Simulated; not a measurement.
# C2H5GeN: one molecule under many settings

How do the results and run time of C2H5GeN respond when the settings are drawn wide?

Method: the settings change from run to run; program: unnamed code, Gaussian basis.

## Step 1: The molecule

The structure was relaxed beforehand with PBE0-D4 in a triple-zeta def2 set.

SMILES `[NH2][GeH]1[CH]=[CH]1`, 9 atoms, charge 0, spin multiplicity 1.

Atoms are counted from 1 here; the program's logs count them from 0.

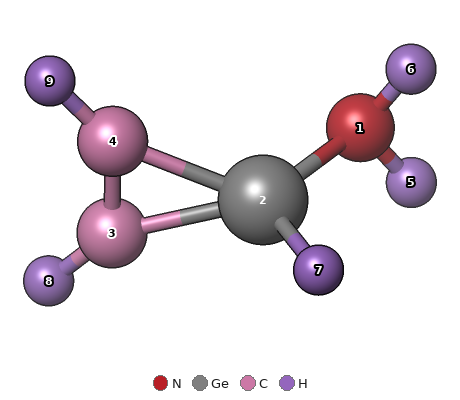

The geometry (nitrogen red, germanium grey, carbon pink, hydrogen purple); atoms are numbered from 1 in the order of the file.

## Step 2: r2SCAN0/cc-pVTZ

Set apart from the defaults: a point charge of 2.00 e beside it, the search for lower states set to light.

in.yaml

```yaml
crystal:
  periodic: [false, false, false]
  atoms:
    - {symbol: N, position_ang: [-0.952256, 1.254105, -0.839246]}
    - {symbol: Ge, position_ang: [0.475116, 0.238553, -0.277815]}
    - {symbol: C, position_ang: [0.141313, -1.529813, 0.333516]}
    - {symbol: C, position_ang: [0.319120, -0.711207, 1.360974]}
    - {symbol: H, position_ang: [-1.091224, 1.224520, -1.841067]}
    - {symbol: H, position_ang: [-0.880130, 2.225367, -0.564886]}
    - {symbol: H, position_ang: [1.854257, 0.627020, -0.827205]}
    - {symbol: H, position_ang: [-0.083836, -2.581380, 0.196793]}
    - {symbol: H, position_ang: [0.306242, -0.793464, 2.441837]}
basis:
  gaussian: {orbitals: cc-pVTZ, point_charges: [{charge: 2.00, position_ang: [5.603, 0.634, 0.734]}]}
hamiltonian: {xc: {name: r2SCAN0}}
scf: {lower_state_search: light}
output: {forces: true}
```

Launch:

```console
$ dft run in.yaml --threads 2 --pin off --events-out ev --progress --plain --max-ram 4352MiB
```

Standard output:

```text
Functional definition: r2SCAN0
  name "r2SCAN0"
  cite "Bursch, Neugebauer, Ehlert & Grimme, J. Chem. Phys. 156, 134105 (2022) doi:10.1063/5.0086040"
  cite "Furness, Kaplan, Ning, Perdew & Sun, J. Phys. Chem. Lett. 11, 8208 (2020) doi:10.1021/acs.jpclett.0c02405"
  cite "Furness, Kaplan, Ning, Perdew & Sun, J. Phys. Chem. Lett. 11, 9248 (2020) doi:10.1021/acs.jpclett.0c03077"
  parent r2scan
  parameter a = 0.25
  parameter k0 = 0.174
  parameter k1 = 0.065
  parameter a1 = 4.9479
  exchange = (1 - a)*r2scan_x(k0 = k0, k1 = k1, a1 = a1) + a*exact_x
  correlation = r2scan_c
1238 factors; their error is unknown
mean field evaluation 1: about -60151.0708 eV, gradient 6.8e1 eV
mean field evaluation 2: about -60140.1536 eV, gradient 9.2e1 eV
mean field evaluation 4: about -60160.6703 eV, gradient 2.7e0 eV
mean field evaluation 8: about -60160.8896 eV, gradient 4.1e-1 eV
mean field evaluation 16: about -60160.8897 eV, gradient 7.9e-5 eV
mean field -60160.88970373 eV, -2210.8719180964 hartree, gradient 7.9e-5 eV, S^2 0.000000; 0 other end points of the search recorded, 0 dependent functions left out
the calculation of the forces begins
reference -60160.88971329 eV, -2210.8719184477 hartree; 28, 28 occupied and 175, 175 virtual orbitals, 1238 factors
Total energy: -60160.88971329 eV, -2210.8719184477 hartree
Atom 0 at    -0.952256     1.254105    -0.839246 Å, force     0.742564    -0.089708     0.016395 eV/Å
Atom 1 at     0.475116     0.238553    -0.277815 Å, force    -1.267423     0.059620    -0.008443 eV/Å
Atom 2 at     0.141313    -1.529813     0.333516 Å, force     0.330089     0.115234     0.138136 eV/Å
Atom 3 at     0.319120    -0.711207     1.360974 Å, force     0.352376    -0.121004    -0.029664 eV/Å
Atom 4 at    -1.091224     1.224520    -1.841067 Å, force    -0.038671    -0.018528     0.162587 eV/Å
Atom 5 at    -0.880130     2.225367    -0.564886 Å, force    -0.100767    -0.163295    -0.040583 eV/Å
Atom 6 at     1.854257     0.627020    -0.827205 Å, force     0.479920     0.013613     0.021901 eV/Å
Atom 7 at    -0.083836    -2.581380     0.196793 Å, force    -0.074864     0.226451    -0.024250 eV/Å
Atom 8 at     0.306242    -0.793464     2.441837 Å, force    -0.152853     0.017076    -0.168906 eV/Å
Dipole moment:    -0.434778     0.046934    -0.155574 e Å
```

Run time: 7.5 s. Hardware: 2 threads of Arm Neoverse V2, shared host; peak memory 0.53 GiB.

Largest force 1.269 eV/Å, dipole 2.23 D.

## Step 3: wB97X-V/def2-SVPD

Set apart from the defaults: atoms shaken by 0.15 Å.

in.yaml

```yaml
crystal:
  periodic: [false, false, false]
  atoms:
    - {symbol: N, position_ang: [-1.031049, 1.392815, -0.808289]}
    - {symbol: Ge, position_ang: [0.623915, 0.594426, -0.377560]}
    - {symbol: C, position_ang: [0.233690, -1.592119, 0.470941]}
    - {symbol: C, position_ang: [-0.070998, -0.674758, 1.412677]}
    - {symbol: H, position_ang: [-0.756277, 1.041845, -1.782436]}
    - {symbol: H, position_ang: [-0.591257, 2.338322, -0.840328]}
    - {symbol: H, position_ang: [2.066780, 0.953018, -0.666542]}
    - {symbol: H, position_ang: [0.125566, -2.762350, 0.195647]}
    - {symbol: H, position_ang: [0.244411, -0.547440, 2.569826]}
basis:
  gaussian: {orbitals: def2-SVPD}
hamiltonian: {xc: {name: wB97X-V}}
```

Launched as before.

Standard output:

```text
Functional definition: wB97X-V
  name "wB97X-V"
  cite "Mardirossian & Head-Gordon, Phys. Chem. Chem. Phys. 16, 9904 (2014) doi:10.1039/C3CP54374A"
  cite "Becke, J. Chem. Phys. 107, 8554 (1997) doi:10.1063/1.475007"
  cite "Vydrov & Van Voorhis, J. Chem. Phys. 133, 244103 (2010) doi:10.1063/1.3521275"
  parameter omega = 0.3/bohr
  parameter cx = 0.167
  parameter cx1 = 0.603
  parameter cx2 = 1.194
  parameter css0 = 0.556
  parameter css1 = -0.257
  parameter cos0 = 1.219
  parameter cos1 = -1.850
  parameter b = 6.0
  parameter c = 0.01
  exchange = spin_sum(e_x_unif_sr(omega)*poly(b97_u_x, 1 - cx, cx1, cx2)) + cx*exact_x_sr(omega) + exact_x_lr(omega)
  correlation = spin_sum(e_c_pw_same_spin*poly(b97_u_same, css0, css1))
      + integral(e_c_pw_opposite_spin*poly(b97_u_opposite, cos0, cos1)) + vv10(b, c)
1267 factors; their error is unknown
446 factors; integrals over basis functions are off by at most 5.9e-6 eV
mean field evaluation 1: about -60135.1371 eV, gradient 5.1e1 eV
mean field evaluation 2: about -60132.1210 eV, gradient 6.3e1 eV
mean field evaluation 4: about -60141.7568 eV, gradient 2.2e0 eV
mean field evaluation 8: about -60141.7777 eV, gradient 1.5e-1 eV
mean field evaluation 16: about -60141.8651 eV, gradient 5.8e-4 eV
mean field -60141.86513829 eV, -2210.1727782119 hartree, gradient 5.1e-5 eV, S^2 0.000000; 0 other end points of the search recorded, 0 dependent functions left out
reference -60141.86513612 eV, -2210.1727781322 hartree; 28, 28 occupied and 110, 110 virtual orbitals, 1267 factors
Total energy: -60141.86513612 eV, -2210.1727781322 hartree
```

Wall time 8 s (2 threads of Arm Neoverse V2, shared host).

## Step 4: RPBE/ANO-RCC-VTZP

Set apart from the defaults: coordinates scaled by 0.96, D3(BJ) dispersion, high accuracy, the search for lower states set to full.

in.yaml

```yaml
crystal:
  periodic: [false, false, false]
  atoms:
    - {symbol: N, position_ang: [-0.914166, 1.203941, -0.805676]}
    - {symbol: Ge, position_ang: [0.456111, 0.229011, -0.266702]}
    - {symbol: C, position_ang: [0.135660, -1.468620, 0.320175]}
    - {symbol: C, position_ang: [0.306356, -0.682759, 1.306536]}
    - {symbol: H, position_ang: [-1.047575, 1.175539, -1.767425]}
    - {symbol: H, position_ang: [-0.844925, 2.136352, -0.542291]}
    - {symbol: H, position_ang: [1.780086, 0.601939, -0.794116]}
    - {symbol: H, position_ang: [-0.080483, -2.478125, 0.188921]}
    - {symbol: H, position_ang: [0.293992, -0.761725, 2.344163]}
basis:
  gaussian: {orbitals: ANO-RCC-VTZP}
hamiltonian: {xc: {name: RPBE}, dispersion: d3bj}
accuracy: high
scf: {lower_state_search: full}
```

Launched as before.

Standard output:

```text
Functional definition: RPBE
  name "RPBE"
  cite "Hammer, Hansen & Nørskov, Phys. Rev. B 59, 7413 (1999) doi:10.1103/PhysRevB.59.7413"
  cite "Perdew, Burke & Ernzerhof, Phys. Rev. Lett. 77, 3865 (1996) doi:10.1103/PhysRevLett.77.3865"
  parameter kappa = 0.804
  parameter beta = 0.06672455060314922
  exchange = rpbe_x(kappa = kappa, mu = beta*pi^2/3)
  correlation = pbe_c(beta = beta)
3819 factors; integrals over basis functions are off by at most 4.3e-9 eV
mean field evaluation 1: about -60737.0272 eV, gradient 9.8e1 eV
mean field evaluation 2: about -60737.0301 eV, gradient 9.8e1 eV
mean field evaluation 4: about -60754.9685 eV, gradient 2.2e1 eV
mean field evaluation 8: about -60756.3289 eV, gradient 4.7e-1 eV
mean field evaluation 16: about -60756.3291 eV, gradient 7.0e-5 eV
mean field evaluation 32: about -60719.1837 eV, gradient 5.2e1 eV
mean field -60756.32911020 eV, -2232.7539126808 hartree, gradient 6.8e-8 eV, S^2 0.000000; 0 other end points of the search recorded, 0 dependent functions left out
reference -60756.32911798 eV, -2232.7539129669 hartree; 28, 28 occupied and 175, 175 virtual orbitals, 3819 factors
Total energy: -60757.49064606 eV, -2232.7965983364 hartree
Relativity: scalar
```

It took 1.9 min on 2 threads of Arm Neoverse V2, shared host; peak memory 1.3 GiB.

## Step 5: PBE0/def2-mTZVPP

This run has multiplicity 3, a point charge of 0.50 e beside it, D4 dispersion, high accuracy.

in.yaml

```yaml
crystal:
  periodic: [false, false, false]
  atoms:
    - {symbol: N, position_ang: [-0.952256, 1.254105, -0.839246]}
    - {symbol: Ge, position_ang: [0.475116, 0.238553, -0.277815]}
    - {symbol: C, position_ang: [0.141313, -1.529813, 0.333516]}
    - {symbol: C, position_ang: [0.319120, -0.711207, 1.360974]}
    - {symbol: H, position_ang: [-1.091224, 1.224520, -1.841067]}
    - {symbol: H, position_ang: [-0.880130, 2.225367, -0.564886]}
    - {symbol: H, position_ang: [1.854257, 0.627020, -0.827205]}
    - {symbol: H, position_ang: [-0.083836, -2.581380, 0.196793]}
    - {symbol: H, position_ang: [0.306242, -0.793464, 2.441837]}
basis:
  gaussian: {orbitals: def2-mTZVPP, point_charges: [{charge: 0.50, position_ang: [4.407, 0.195, 0.833]}]}
magnetization: {spin_polarized: true, initial_magnetization: 2}
hamiltonian: {xc: {name: PBE0}, dispersion: d4}
accuracy: high
```

Launched as before.

Standard output:

```text
Functional definition: PBE0
  name "PBE0"
  cite "Adamo & Barone, J. Chem. Phys. 110, 6158 (1999) doi:10.1063/1.478522"
  cite "Perdew, Burke & Ernzerhof, Phys. Rev. Lett. 77, 3865 (1996) doi:10.1103/PhysRevLett.77.3865"
  parent pbe
  parameter a = 0.25
  parameter kappa = 0.804
  parameter beta = 0.06672455060314922
  exchange = (1 - a)*pbe_x(kappa = kappa, mu = beta*pi^2/3) + a*exact_x
  correlation = pbe_c(beta = beta)
2533 factors; integrals over basis functions are off by at most 6.1e-9 eV
mean field evaluation 1: about -60133.6560 eV, gradient 5.5e1 eV
mean field evaluation 2: about -60098.6953 eV, gradient 9.3e1 eV
mean field evaluation 4: about -60146.2317 eV, gradient 8.8e0 eV
mean field evaluation 8: about -60146.5816 eV, gradient 3.2e-1 eV
mean field evaluation 16: about -60146.5832 eV, gradient 1.7e-2 eV
mean field evaluation 32: about -60146.5865 eV, gradient 3.0e-5 eV
mean field -60146.58651960 eV, -2210.3462857745 hartree, gradient 2.3e-8 eV, S^2 2.008077; 6 other end points of the search recorded, 0 dependent functions left out
reference -60146.58652218 eV, -2210.3462858695 hartree; 29, 27 occupied and 94, 96 virtual orbitals, 2533 factors
Total energy: -60146.73057483 eV, -2210.3515797067 hartree
```

Run time: 27 s. Hardware: 2 threads of Arm Neoverse V2, shared host; peak memory 0.75 GiB.

⟨S²⟩ 2.008.

## Step 6: SVWN5/6-31G*

Options: coordinates scaled by 1.05.

in.yaml

```yaml
crystal:
  periodic: [false, false, false]
  atoms:
    - {symbol: N, position_ang: [-0.999869, 1.316810, -0.881209]}
    - {symbol: Ge, position_ang: [0.498872, 0.250481, -0.291706]}
    - {symbol: C, position_ang: [0.148378, -1.606304, 0.350192]}
    - {symbol: C, position_ang: [0.335076, -0.746767, 1.429023]}
    - {symbol: H, position_ang: [-1.145785, 1.285746, -1.933121]}
    - {symbol: H, position_ang: [-0.924137, 2.336635, -0.593130]}
    - {symbol: H, position_ang: [1.946969, 0.658371, -0.868565]}
    - {symbol: H, position_ang: [-0.088028, -2.710450, 0.206633]}
    - {symbol: H, position_ang: [0.321554, -0.833137, 2.563928]}
basis:
  gaussian: {orbitals: "6-31G*"}
hamiltonian: {xc: {name: SVWN5}}
output: {forces: true}
```

The command is unchanged.

Standard output:

```text
Functional definition: SVWN5
  name "SVWN5"
  cite "Dirac, Proc. Camb. Phil. Soc. 26, 376 (1930) doi:10.1017/S0305004100016108"
  cite "Slater, Phys. Rev. 81, 385 (1951) doi:10.1103/PhysRev.81.385"
  cite "Vosko, Wilk & Nusair, Can. J. Phys. 58, 1200 (1980) doi:10.1139/p80-159"
  exchange = slater_x
  correlation = vwn5_c
1089 factors; their error is unknown
mean field evaluation 1: about -60021.9870 eV, gradient 7.9e1 eV
mean field evaluation 2: about -59962.4465 eV, gradient 1.6e2 eV
mean field evaluation 4: about -60035.0688 eV, gradient 9.8e0 eV
mean field evaluation 8: about -60035.3782 eV, gradient 1.4e-1 eV
mean field evaluation 16: about -60035.3284 eV, gradient 2.4e-3 eV
mean field -60035.32843047 eV, -2206.2576264127 hartree, gradient 1.7e-5 eV, S^2 0.000000; 0 other end points of the search recorded, 0 dependent functions left out
the calculation of the forces begins
reference -60035.32846433 eV, -2206.2576276570 hartree; 28, 28 occupied and 62, 62 virtual orbitals, 1089 factors
Total energy: -60035.32846433 eV, -2206.2576276570 hartree
Atom 0 at    -0.999869     1.316810    -0.881209 Å, force     0.729908     0.187230    -0.262970 eV/Å
Atom 1 at     0.498872     0.250481    -0.291706 Å, force    -0.839922    -0.511289     0.553219 eV/Å
Atom 2 at     0.148378    -1.606304     0.350192 Å, force     0.343941     1.809758     1.585574 eV/Å
Atom 3 at     0.335076    -0.746767     1.429023 Å, force    -0.290895    -1.150261    -2.123246 eV/Å
Atom 4 at    -1.145785     1.285746    -1.933121 Å, force     0.393481    -0.014310     1.292487 eV/Å
Atom 5 at    -0.924137     2.336635    -0.593130 Å, force     0.121035    -1.299538    -0.347849 eV/Å
Atom 6 at     1.946969     0.658371    -0.868565 Å, force    -0.711640    -0.268261     0.337604 eV/Å
Atom 7 at    -0.088028    -2.710450     0.206633 Å, force     0.244045     1.149623     0.145085 eV/Å
Atom 8 at     0.321554    -0.833137     2.563928 Å, force     0.010046     0.097048    -1.179905 eV/Å
Dipole moment:     0.097544     0.142409    -0.127238 e Å
```

Wall time 0.9 s (2 threads of Arm Neoverse V2, shared host).

Largest force 2.432 eV/Å, dipole 1.03 D.

[end of part 1 of 2]
